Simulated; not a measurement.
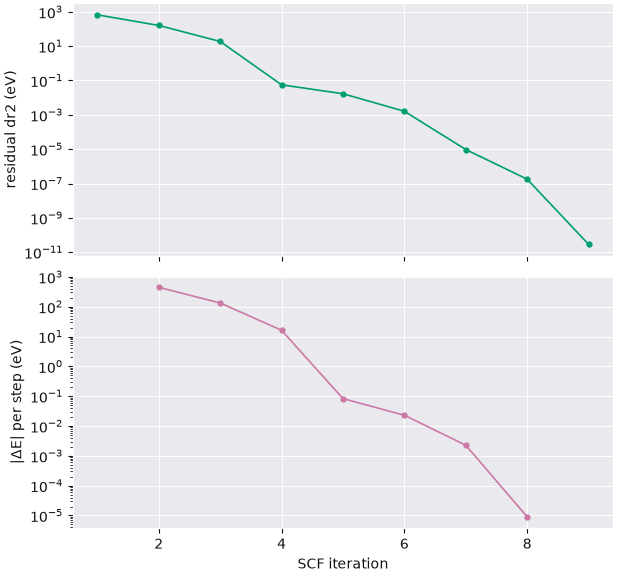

The plot shows the SCF iterations of a calculation: density residual dr2, step-to-step change of the Harris–Foulkes energy. Energy differences below 3 × 10⁻⁶ eV aren't drawn. The starting density is a sum of atomic densities corrected by a trained network.

Hf (1 atom in the cell), run with an electronic-structure code.

```
crystal:
  lattice:
    - [0.0, 2.1939330146, 2.1939330146]
    - [2.1939330146, 0.0, 2.1939330146]
    - [2.1939330146, 2.1939330146, 0.0]
  atoms:
    - { symbol: Hf, position: [0.0, 0.0, 0.0] }
basis:
  ecutwfc: "80 eV"
kpoints:
  mp_grid: { grid: [16, 16, 16] }
hamiltonian:
  xc: r2scan
scf:
  occupations: { method: gaussian, width: 0.1 }
  max_iter: 60
output:
  forces: true
  eigenvalues: true
  stress: true
```

Command:
```bash
dft run input.yaml --threads 1 --pin off --max-ram 2560MiB --backend cpu --events-out ev --progress --plain --runs-dir out
```

**Was self-consistency reached?**

The run converged; it took 9 iterations. The residual falls at every step.

**Is anything amiss with this input?**

The input holds a fault (a cutoff far too low). The SCF closed all the same, which doesn't make the results meaningful for the real system.

Timing: the run behind this took 1.1 s on one thread of Intel Xeon Platinum 8488C (Sapphire Rapids). The host was shared with other jobs. The program was a development build.
